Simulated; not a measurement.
# V_Al–H in AlP: formation energy and charge states

An Al vacancy with one hydrogen atom (V_Al–H) in AlP (F4̄3m), in a supercell of 54 atoms, by r²SCAN. Formation energies are given with chemical potentials of the pure elements. For Al that is the Al-rich limit. Other conditions shift all charge states alike, by an amount that depends on the compounds of H too. The solid line is the lowest formation energy, dotted lines continue each charge state, and the slope is the charge.

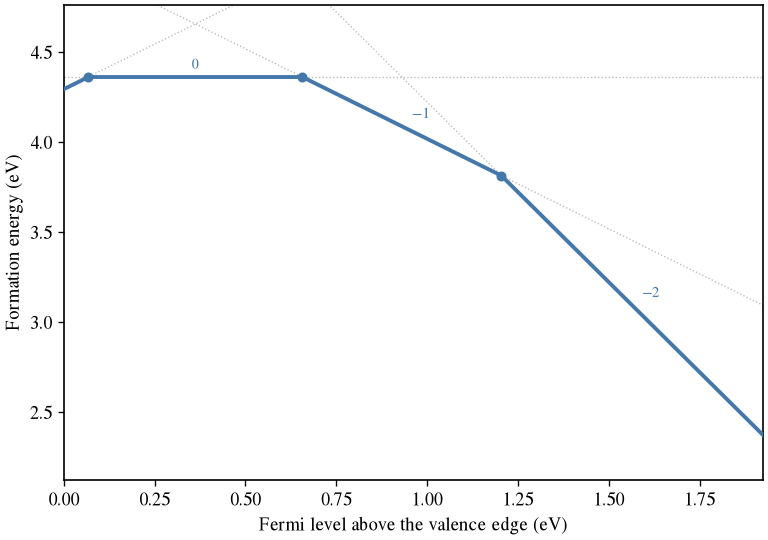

From the valence edge to the conduction edge the lowest charge state goes +1 → 0 → −1 → −2. The transition levels are ε(+1/0) = 0.07 eV, ε(0/−1) = 0.66 eV and ε(−1/−2) = 1.20 eV, counted from the valence edge. ε(+1/0) lies so close to a band edge that a cell of 54 atoms can't tell it from a shallow level.

Charge states from +1 to −2 were run. Charged states carry corrections for the periodic images and the potential's zero, of up to 1.06 eV. The gap is 1.92 eV in r²SCAN, as a rule still less than the measured one. H is taken from the pure element. If one of its compounds is more stable under these conditions, the defect costs more, by the same amount in every charge state.

Values given without a source come from calculations.

Measured cost of this study's runs, whether or not they are used above, all on 4 threads of Arm Neoverse V1, shared host:

| run | level | formula | atoms | charge | k-mesh | cutoff | runs | wall time |
| --- | --- | --- | --- | --- | --- | --- | --- | --- |
| relaxation of atoms | r2SCAN | Al26P27H | 54 | -2 to 0 | 2×2×2 | 500 eV | 2 | 4 to 4.4 min each |
| relaxation of atoms | r2SCAN, spin-polarised | Al26P27H | 54 | -2 to +1 | 2×2×2 | 500 eV | 4 | 11 to 14 min each |
| relaxation of atoms | r2SCAN | AlP | 2 | 0 | 6×6×6 | 500 eV | 1 | 1.7 s |
| SCF, from a saved state | r2SCAN | Al26P27H | 54 | -2 to 0 | 2×2×2 | 500 eV | 6 | 47 to 83 s each |
| SCF and fields at the nuclei, from a saved state | r2SCAN, spin-polarised | Al26P27H | 54 | -2 to +1 | 2×2×2 | 500 eV | 4 | 89 s to 1.7 min each |
| SCF and bands | r2SCAN | AlP | 2 | 0 | 6×6×6 | 500 eV | 1 | 2.7 s |
| place-levels (post-processing) | r2SCAN | Al26P27H | 54 | 0 | – | – | 1 | 0.58 s |

Each time is that of one step. Some steps read the files of earlier runs, which need not all be listed here.
